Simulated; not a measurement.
# AlC (quartet): correlated methods under varied settings

Aim: run AlC (quartet) at one geometry under a spread of methods and options, and see what each costs and gives.

The runs use an electronic-structure code, Gaussian basis; the settings change from run to run.

17 further runs of the same task are left out: 7 that didn't finish, 10 set aside as unsound or not needed.

### Step 1. What is computed

The geometry is a PBE0/def2-TZVP stationary point (not a proven minimum).

2 atoms, charge 0, spin multiplicity 4.

Atoms are counted from 1 here; the program's logs count them from 0.

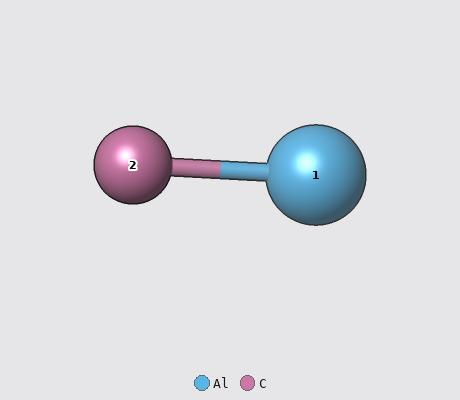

The structure; aluminium blue, carbon pink; atoms are numbered from 1 in the order of the file.

Geometry (Å):

```xyz
2
charge 0, multiplicity 4
Al    0.0000    0.0000    0.0000
C     0.0000    0.0000    1.9668
```

### Step 2. CCSDT(Q)/B on UHF/def2-SVP

Input file in.yaml:

```yaml
crystal:
  periodic: [false, false, false]
  atoms:
    - {symbol: Al, position_ang: [0.000000, 0.000000, 0.000000]}
    - {symbol: C, position_ang: [0.000000, 0.000000, 1.966767]}
basis:
  gaussian: {orbitals: def2-SVP, fitting: {mean_field: def2-universal-jkfit}, point_charges: [{charge: -1.00, position_ang: [3.225, -0.931, -0.920]}]}
magnetization: {spin_polarized: true, initial_magnetization: 3}
correlation: {method: ccsdt_q_b, electrons: valence}
```

Started as:

```
$ dft run in.yaml --threads 1 --pin off --events-out ev --progress --plain --max-ram 2393MiB
```

Standard output:

```text
Functional definition: HF
  name "HF"
  cite "Fock, Z. Phys. 61, 126 (1930) doi:10.1007/BF01340294"
  parent pbe
  exchange = exact_x
  correlation = 0
203 factors; integrals over basis functions are off by at most 1.1e-1 eV
mean field evaluation 1: about -7605.4328 eV, gradient 1.1e1 eV
mean field evaluation 2: about -7606.5120 eV, gradient 5.4e0 eV
mean field evaluation 4: about -7606.9460 eV, gradient 1.2e0 eV
mean field evaluation 8: about -7607.0480 eV, gradient 6.8e-4 eV
mean field evaluation 16: about -7607.0478 eV, gradient 6.4e-2 eV
mean field evaluation 32: about -7606.8449 eV, gradient 1.3e0 eV
mean field evaluation 64: about -7604.0567 eV, gradient 8.6e-3 eV
mean field evaluation 96: about -7602.2437 eV, gradient 7.7e0 eV
mean field evaluation 128: about -7604.5085 eV, gradient 1.1e-3 eV
mean field evaluation 160: about -7603.2324 eV, gradient 2.0e-1 eV
mean field evaluation 192: about -7603.4655 eV, gradient 8.3e-3 eV
mean field evaluation 224: about -7603.3120 eV, gradient 1.3e-1 eV
mean field -7607.04801291 eV, -279.5538582319 hartree, gradient 2.9e-6 eV, S^2 3.758182; 10 other end points of the search recorded, 0 dependent functions left out
determinant -7607.04801291 eV, -279.5538582319 hartree, with singles and doubles -7610.57517239 eV, -279.6834789522 hartree
determinant -7604.50846418 eV, -279.4605315376 hartree, with singles and doubles -7608.07906022 eV, -279.5917485220 hartree
determinant -7604.22060050 eV, -279.4499527426 hartree, with singles and doubles -7607.90536084 eV, -279.5853651873 hartree
determinant -7604.05672715 eV, -279.4439305081 hartree, with singles and doubles -7607.60853539 eV, -279.5744570534 hartree
determinant -7603.87502476 eV, -279.4372530684 hartree, with singles and doubles -7607.60812364 eV, -279.5744419217 hartree
6 core orbitals not correlated: weight in the atoms' cores, before any rotation towards them, 1.000 or more for the frozen orbitals, at most 0.000 for the correlated occupied ones
reference -7607.04801291 eV, -279.5538582319 hartree; 5, 2 occupied and 21, 24 virtual orbitals, 203 factors
second order -2.71666335 eV of doubles, -0.00000000 eV of singles
cycle   1  -3.21670698 eV  change   -5.0e-1 eV  update   8.1e-2
cycle   2  -3.54685980 eV  change   -3.3e-1 eV  update   4.3e-2
cycle   3  -3.61830909 eV  change   -7.1e-2 eV  update   2.6e-2
cycle   4  -3.64210815 eV  change   -2.4e-2 eV  update   1.7e-2
cycle   5  -3.66304033 eV  change   -2.1e-2 eV  update   1.0e-2
cycle   6  -3.67410159 eV  change   -1.1e-2 eV  update   5.3e-3
cycle   7  -3.67451066 eV  change   -4.1e-4 eV  update   2.2e-3
cycle   8  -3.67726920 eV  change   -2.8e-3 eV  update   1.0e-3
cycle   9  -3.67697261 eV  change    3.0e-4 eV  update   4.4e-4
cycle  10  -3.67682149 eV  change    1.5e-4 eV  update   2.0e-4
cycle  11  -3.67692590 eV  change   -1.0e-4 eV  update   1.2e-4
cycle  12  -3.67697881 eV  change   -5.3e-5 eV  update   7.2e-5
cycle  13  -3.67699080 eV  change   -1.2e-5 eV  update   4.1e-5
cycle  14  -3.67694556 eV  change    4.5e-5 eV  update   2.6e-5
cycle  15  -3.67692303 eV  change    2.3e-5 eV  update   1.5e-5
cycle  16  -3.67693218 eV  change   -9.2e-6 eV  update   8.8e-6
cycle  17  -3.67694113 eV  change   -9.0e-6 eV  update   5.2e-6
cycle  18  -3.67694272 eV  change   -1.6e-6 eV  update   3.0e-6
cycle  19  -3.67694043 eV  change    2.3e-6 eV  update   1.9e-6
cycle  20  -3.67693800 eV  change    2.4e-6 eV  update   1.1e-6
cycle  21  -3.67693773 eV  change    2.7e-7 eV  update   5.9e-7
cycle  22  -3.67693755 eV  change    1.9e-7 eV  update   3.5e-7
perturbative correction -0.00656957 eV, -0.0002414273 hartree
Total energy: -7610.73152002 eV, -279.6892246217 hartree
```

It took 3.2 s on 1 thread of Arm Neoverse V2, shared host.

From the report: ⟨S²⟩ of the determinant 3.758 (pure quartet: 3.75); correlation -3.6835 eV; T1 0.050; largest double amplitude 0.11.

### Step 3. CCSD(T)/6-31G*

Input file in.yaml:

```yaml
crystal:
  periodic: [false, false, false]
  atoms:
    - {symbol: Al, position_ang: [0.000000, 0.000000, 0.000000]}
    - {symbol: C, position_ang: [0.000000, 0.000000, 1.966767]}
basis:
  gaussian: {orbitals: "6-31G*"}
magnetization: {spin_polarized: true, initial_magnetization: 3}
hamiltonian: {xc: {name: PBE}}
correlation: {method: ccsd_t, electrons: valence}
```

Same command.

Standard output:

```text
Functional definition: PBE
  name "PBE"
  cite "Perdew, Burke & Ernzerhof, Phys. Rev. Lett. 77, 3865 (1996) doi:10.1103/PhysRevLett.77.3865"
  parent pbe
  parameter kappa = 0.804
  parameter beta = 0.06672455060314922
  exchange = pbe_x(kappa = kappa, mu = beta*pi^2/3)
  correlation = pbe_c(beta = beta)
309 factors; integrals over basis functions are off by at most 1.1e-3 eV
mean field evaluation 1: about -7617.4941 eV, gradient 2.5e1 eV
mean field evaluation 2: about -7617.4933 eV, gradient 2.5e1 eV
mean field evaluation 4: about -7622.2688 eV, gradient 4.6e0 eV
mean field evaluation 8: about -7622.6212 eV, gradient 3.4e-2 eV
mean field evaluation 16: about -7622.6208 eV, gradient 7.6e-6 eV
mean field evaluation 32: about -7605.3635 eV, gradient 1.4e1 eV
mean field -7622.62079876 eV, -280.1261475565 hartree, gradient 7.3e-6 eV, S^2 3.752110; 2 other end points of the search recorded, 0 dependent functions left out
6 core orbitals not correlated: weight in the atoms' cores, before any rotation towards them, 1.000 or more for the frozen orbitals, at most 0.000 for the correlated occupied ones
reference -7608.39847672 eV, -279.6034868618 hartree; 5, 2 occupied and 23, 26 virtual orbitals, 309 factors
second order -3.44110526 eV of doubles, -0.27626217 eV of singles
cycle   1  -3.96550067 eV  change   -2.4e-1 eV  update   7.6e-2
cycle   2  -4.15293944 eV  change   -1.9e-1 eV  update   3.3e-2
cycle   3  -4.22241832 eV  change   -6.9e-2 eV  update   1.6e-2
cycle   4  -4.22780092 eV  change   -5.4e-3 eV  update   6.1e-3
cycle   5  -4.23091667 eV  change   -3.1e-3 eV  update   3.0e-3
cycle   6  -4.23121199 eV  change   -3.0e-4 eV  update   1.5e-3
cycle   7  -4.23198156 eV  change   -7.7e-4 eV  update   7.1e-4
cycle   8  -4.23215360 eV  change   -1.7e-4 eV  update   2.6e-4
cycle   9  -4.23215205 eV  change    1.5e-6 eV  update   1.0e-4
cycle  10  -4.23216600 eV  change   -1.4e-5 eV  update   3.4e-5
cycle  11  -4.23216524 eV  change    7.6e-7 eV  update   1.2e-5
cycle  12  -4.23216883 eV  change   -3.6e-6 eV  update   4.6e-6
perturbative correction -0.16957126 eV, -0.0062316287 hartree
Total energy: -7612.80021681 eV, -279.7652478265 hartree
```

It took 1.1 s on 1 thread of Arm Neoverse V2, shared host.

From the report: ⟨S²⟩ of the determinant 3.752 (pure quartet: 3.75); correlation -4.4017 eV; T1 0.043; largest double amplitude 0.09. The orbitals are Kohn-Sham ones, so correlation energy and T1 don't compare with those on Hartree-Fock orbitals.

### Step 4. HF/cc-pVDZ

Input file in.yaml:

```yaml
crystal:
  periodic: [false, false, false]
  atoms:
    - {symbol: Al, position_ang: [0.000000, 0.000000, 0.000000]}
    - {symbol: C, position_ang: [0.000000, 0.000000, 1.966767]}
basis:
  gaussian: {orbitals: cc-pVDZ, fitting: {mean_field: def2-universal-jkfit}}
magnetization: {spin_polarized: false, initial_magnetization: 3}
hamiltonian: {xc: hf}
output: {forces: true, orbitals: {seedname: orbitals}}
```

Launched as before.

Standard output:

```text
Functional definition: HF
  name "HF"
  cite "Fock, Z. Phys. 61, 126 (1930) doi:10.1007/BF01340294"
  parent pbe
  exchange = exact_x
  correlation = 0
203 factors; integrals over basis functions are off by at most 5.1e-2 eV
mean field evaluation 1: about -7608.3859 eV, gradient 7.8e0 eV
mean field evaluation 2: about -7608.9766 eV, gradient 5.4e0 eV
mean field evaluation 4: about -7609.5388 eV, gradient 1.6e0 eV
mean field evaluation 8: about -7609.6228 eV, gradient 2.1e-3 eV
mean field evaluation 16: about -7605.1599 eV, gradient 3.0e0 eV
mean field -7609.62282760 eV, -279.6484809268 hartree, gradient 7.6e-6 eV, S^2 3.750000; 0 other end points of the search recorded, 0 dependent functions left out
the calculation of the forces begins
reference -7609.62282760 eV, -279.6484809268 hartree; 11, 8 occupied and 21, 24 virtual orbitals, 203 factors
Total energy: -7609.62282760 eV, -279.6484809268 hartree
Atom 0 at     0.000000     0.000000     0.000000 Å, force    -0.000000     0.000000    -0.389155 eV/Å
Atom 1 at     0.000000     0.000000     1.966767 Å, force     0.000000    -0.000000     0.389155 eV/Å
Dipole moment:     0.000000     0.000000    -0.170622 e Å
```

Run time: 0.12 s. Hardware: 1 thread of Arm Neoverse V2, shared host.

### Step 5. CCSD on UHF/STO-3G

Input file in.yaml:

```yaml
crystal:
  periodic: [false, false, false]
  atoms:
    - {symbol: Al, position_ang: [0.000000, 0.000000, 0.000000]}
    - {symbol: C, position_ang: [0.000000, 0.000000, 1.966767]}
basis:
  gaussian: {orbitals: STO-3G}
magnetization: {spin_polarized: true, initial_magnetization: 3}
correlation: {method: ccsd, electrons: valence}
accuracy: high
scf: {lower_state_search: off}
output: {forces: true}
```

Launched as before.

Standard output:

```text
Functional definition: HF
  name "HF"
  cite "Fock, Z. Phys. 61, 126 (1930) doi:10.1007/BF01340294"
  parent pbe
  exchange = exact_x
  correlation = 0
these checks for a lower state are left out or cut short: starts, cluster_reference, orbital_swaps, neighbouring_geometries, increment
224 factors; integrals over basis functions are off by at most 4.5e-9 eV
mean field evaluation 1: about -7514.3967 eV, gradient 1.2e1 eV
mean field evaluation 2: about -7514.4104 eV, gradient 1.2e1 eV
mean field evaluation 4: about -7516.3922 eV, gradient 2.1e0 eV
mean field evaluation 8: about -7516.6052 eV, gradient 4.2e-4 eV
mean field -7516.60492241 eV, -276.2301359606 hartree, gradient 3.8e-8 eV, S^2 3.753602; 0 other end points of the search recorded, 0 dependent functions left out
6 core orbitals not correlated: weight in the atoms' cores, before any rotation towards them, 1.000 or more for the frozen orbitals, at most 0.000 for the correlated occupied ones
reference -7516.60492241 eV, -276.2301359606 hartree; 5, 2 occupied and 3, 6 virtual orbitals, 224 factors
second order -0.83600093 eV of doubles, -0.00000000 eV of singles
cycle   1  -1.10897030 eV  change   -2.7e-1 eV  update   6.9e-2
cycle   2  -1.33955178 eV  change   -2.3e-1 eV  update   3.5e-2
cycle   3  -1.37177101 eV  change   -3.2e-2 eV  update   1.5e-2
cycle   4  -1.39166704 eV  change   -2.0e-2 eV  update   1.0e-2
cycle   5  -1.40228432 eV  change   -1.1e-2 eV  update   3.4e-3
cycle   6  -1.40034411 eV  change    1.9e-3 eV  update   9.5e-4
cycle   7  -1.40177149 eV  change   -1.4e-3 eV  update   3.2e-4
cycle   8  -1.40121972 eV  change    5.5e-4 eV  update   1.1e-4
cycle   9  -1.40126257 eV  change   -4.3e-5 eV  update   3.6e-5
cycle  10  -1.40126667 eV  change   -4.1e-6 eV  update   1.3e-5
cycle  11  -1.40126982 eV  change   -3.1e-6 eV  update   3.9e-6
cycle  12  -1.40127107 eV  change   -1.3e-6 eV  update   8.0e-7
cycle  13  -1.40127129 eV  change   -2.2e-7 eV  update   2.7e-7
cycle  14  -1.40127129 eV  change   -2.2e-9 eV  update   8.5e-8
cycle  15  -1.40127129 eV  change    2.7e-9 eV  update   3.9e-8
cycle  16  -1.40127125 eV  change    3.8e-8 eV  update   2.1e-8
cycle  17  -1.40127121 eV  change    4.4e-8 eV  update   5.5e-8
cycle  18  -1.40127118 eV  change    2.8e-8 eV  update   2.4e-8
cycle  19  -1.40127117 eV  change    7.9e-9 eV  update   6.9e-9
cycle  20  -1.40127117 eV  change    1.5e-9 eV  update   2.2e-9
cycle  21  -1.40127117 eV  change   9.9e-10 eV  update  7.4e-10
cycle  22  -1.40127117 eV  change   3.8e-10 eV  update  3.0e-10
the calculation of the forces begins
mean field evaluation 16: about -7516.6049 eV, gradient 3.8e-8 eV
Total energy: -7518.00619358 eV, -276.2816317263 hartree
Atom 0 at     0.000000     0.000000     0.000000 Å, force    -0.000000    -0.000000     1.006498 eV/Å
Atom 1 at     0.000000     0.000000     1.966767 Å, force     0.000000     0.000000    -1.006498 eV/Å
Dipole moment:    -0.000000     0.000000    -0.486714 e Å
Checks for a lower state left out: starts, cluster_reference, orbital_swaps, neighbouring_geometries, increment
```

Run time: 0.21 s. Hardware: 1 thread of Arm Neoverse V2, shared host.

From the report: ⟨S²⟩ of the determinant 3.754 (pure quartet: 3.75); correlation -1.4013 eV; T1 0.032; largest double amplitude 0.09.

### Step 6. MP2 on UHF/6-31G*

Input file in.yaml:

```yaml
crystal:
  periodic: [false, false, false]
  atoms:
    - {symbol: Al, position_ang: [0.000000, 0.000000, 0.000000]}
    - {symbol: C, position_ang: [0.000000, 0.000000, 1.966767]}
basis:
  gaussian: {orbitals: "6-31G*"}
magnetization: {spin_polarized: true, initial_magnetization: 3}
correlation: {method: mp2, electrons: valence}
output: {forces: true}
```

Launched as before.

Standard output:

```text
Functional definition: HF
  name "HF"
  cite "Fock, Z. Phys. 61, 126 (1930) doi:10.1007/BF01340294"
  parent pbe
  exchange = exact_x
  correlation = 0
309 factors; integrals over basis functions are off by at most 1.1e-3 eV
mean field evaluation 1: about -7608.0042 eV, gradient 9.0e0 eV
mean field evaluation 2: about -7608.0198 eV, gradient 8.9e0 eV
mean field evaluation 4: about -7608.9872 eV, gradient 1.8e0 eV
mean field evaluation 8: about -7609.1742 eV, gradient 1.7e-1 eV
mean field evaluation 16: about -7608.3164 eV, gradient 4.0e0 eV
mean field evaluation 32: about -7608.2936 eV, gradient 4.2e0 eV
mean field evaluation 64: about -7606.2891 eV, gradient 1.5e0 eV
mean field -7609.17523435 eV, -279.6320321782 hartree, gradient 3.0e-6 eV, S^2 3.755200; 7 other end points of the search recorded, 0 dependent functions left out
6 core orbitals not correlated: weight in the atoms' cores, before any rotation towards them, 1.000 or more for the frozen orbitals, at most 0.000 for the correlated occupied ones
reference -7609.17523435 eV, -279.6320321782 hartree; 5, 2 occupied and 23, 26 virtual orbitals, 309 factors
second order -2.77950657 eV of doubles, -0.00000000 eV of singles
the calculation of the forces begins
Total energy: -7611.95474093 eV, -279.7341771608 hartree
Atom 0 at     0.000000     0.000000     0.000000 Å, force    -0.000000     0.000000    -0.034088 eV/Å
Atom 1 at     0.000000     0.000000     1.966767 Å, force     0.000000    -0.000000     0.034088 eV/Å
Dipole moment:    -0.000000    -0.000000    -0.230497 e Å
```

It took 0.45 s on 1 thread of Arm Neoverse V2, shared host.

From the report: ⟨S²⟩ of the determinant 3.755 (pure quartet: 3.75).

### Step 7. CASSCF(7,6)/cc-pVDZ

Input file in.yaml:

```yaml
crystal:
  periodic: [false, false, false]
  atoms:
    - {symbol: Al, position_ang: [0.000000, 0.000000, 0.000000]}
    - {symbol: C, position_ang: [0.000000, 0.000000, 1.966767]}
basis:
  gaussian: {orbitals: cc-pVDZ}
magnetization: {spin_polarized: false, initial_magnetization: 3}
correlation: {active_space: {window: {electrons: 7, orbitals: 6}}}
```

Same command.

Standard output:

```text
Functional definition: HF
  name "HF"
  cite "Fock, Z. Phys. 61, 126 (1930) doi:10.1007/BF01340294"
  parent pbe
  exchange = exact_x
  correlation = 0
315 factors; integrals over basis functions are off by at most 5.9e-4 eV
mean field evaluation 1: about -7608.3845 eV, gradient 7.8e0 eV
mean field evaluation 2: about -7608.3865 eV, gradient 7.8e0 eV
mean field evaluation 4: about -7609.3221 eV, gradient 2.8e0 eV
mean field evaluation 8: about -7609.6220 eV, gradient 2.8e-1 eV
mean field evaluation 16: about -7607.2280 eV, gradient 7.3e0 eV
mean field -7609.62342614 eV, -279.6485029225 hartree, gradient 2.6e-6 eV, S^2 3.750000; 1 other end points of the search recorded, 0 dependent functions left out
reference -7609.62342614 eV, -279.6485029225 hartree; 11, 8 occupied and 21, 24 virtual orbitals, 315 factors
state -7610.12343601 eV, -279.6668779464 hartree
Total energy: -7610.12343601 eV, -279.6668779464 hartree
```

It took 0.39 s on 1 thread of Arm Neoverse V2, shared host.

From the report: 90 determinants; active occupations 2.00, 1.92, 1.00, 1.00, 1.00, 0.08.

### Step 8. CCSD(T) on UHF/6-31++G**

Input file in.yaml:

```yaml
crystal:
  periodic: [false, false, false]
  atoms:
    - {symbol: Al, position_ang: [0.000000, 0.000000, 0.000000]}
    - {symbol: C, position_ang: [0.000000, 0.000000, 1.966767]}
basis:
  gaussian: {orbitals: "6-31++G**"}
magnetization: {spin_polarized: true, initial_magnetization: 3}
correlation: {method: ccsd_t, electrons: outside_noble_gas}
```

The command is unchanged.

Standard output:

```text
Functional definition: HF
  name "HF"
  cite "Fock, Z. Phys. 61, 126 (1930) doi:10.1007/BF01340294"
  parent pbe
  exchange = exact_x
  correlation = 0
348 factors; integrals over basis functions are off by at most 1.1e-3 eV
mean field evaluation 1: about -7607.5665 eV, gradient 1.2e1 eV
mean field evaluation 2: about -7607.5904 eV, gradient 1.2e1 eV
mean field evaluation 4: about -7609.0248 eV, gradient 2.1e0 eV
mean field evaluation 8: about -7609.2699 eV, gradient 2.4e-1 eV
mean field evaluation 16: about -7608.6695 eV, gradient 5.9e0 eV
mean field evaluation 32: about -7609.1127 eV, gradient 1.1e0 eV
mean field evaluation 64: about -7609.2723 eV, gradient 2.8e-6 eV
mean field evaluation 96: about -7603.5017 eV, gradient 1.5e1 eV
mean field evaluation 128: about -7606.1142 eV, gradient 3.0e0 eV
mean field evaluation 160: about -7605.5100 eV, gradient 1.3e-1 eV
mean field evaluation 192: about -7605.6133 eV, gradient 1.5e-1 eV
mean field -7609.27231074 eV, -279.6355996697 hartree, gradient 2.8e-6 eV, S^2 3.758506; 7 other end points of the search recorded, 0 dependent functions left out
determinant -7609.27231074 eV, -279.6355996697 hartree, with singles and doubles -7612.89550456 eV, -279.7687495868 hartree
determinant -7606.41332294 eV, -279.5305338061 hartree, with singles and doubles -7610.07461238 eV, -279.6650837110 hartree
determinant -7606.04018850 eV, -279.5168213682 hartree, with singles and doubles -7609.75431940 eV, -279.6533131611 hartree
6 core orbitals not correlated: weight in the atoms' cores, before any rotation towards them, 1.000 or more for the frozen orbitals, at most 0.000 for the correlated occupied ones
reference -7609.27231074 eV, -279.6355996697 hartree; 5, 2 occupied and 31, 34 virtual orbitals, 348 factors
second order -2.82969900 eV of doubles, -0.00000000 eV of singles
cycle   1  -3.63015287 eV  change   -1.3e-1 eV  update   2.6e-2
cycle   2  -3.64831608 eV  change   -1.8e-2 eV  update   1.0e-2
cycle   3  -3.65863293 eV  change   -1.0e-2 eV  update   5.5e-3
cycle   4  -3.66332112 eV  change   -4.7e-3 eV  update   2.9e-3
cycle   5  -3.66582472 eV  change   -2.5e-3 eV  update   1.5e-3
cycle   6  -3.66732999 eV  change   -1.5e-3 eV  update   7.5e-4
cycle   7  -3.66763844 eV  change   -3.1e-4 eV  update   3.0e-4
cycle   8  -3.66774778 eV  change   -1.1e-4 eV  update   1.2e-4
cycle   9  -3.66778913 eV  change   -4.1e-5 eV  update   4.8e-5
cycle  10  -3.66779619 eV  change   -7.1e-6 eV  update   2.1e-5
cycle  11  -3.66780228 eV  change   -6.1e-6 eV  update   1.0e-5
cycle  12  -3.66780112 eV  change    1.2e-6 eV  update   4.9e-6
perturbative correction -0.12790399 eV, -0.0047003849 hartree
Total energy: -7613.06801585 eV, -279.7750892595 hartree
```

It took 1.2 s on 1 thread of Arm Neoverse V2, shared host.

From the report: ⟨S²⟩ of the determinant 3.759 (pure quartet: 3.75); correlation -3.7957 eV; T1 0.045; largest double amplitude 0.07.

(Continued in part 2 of 2.)
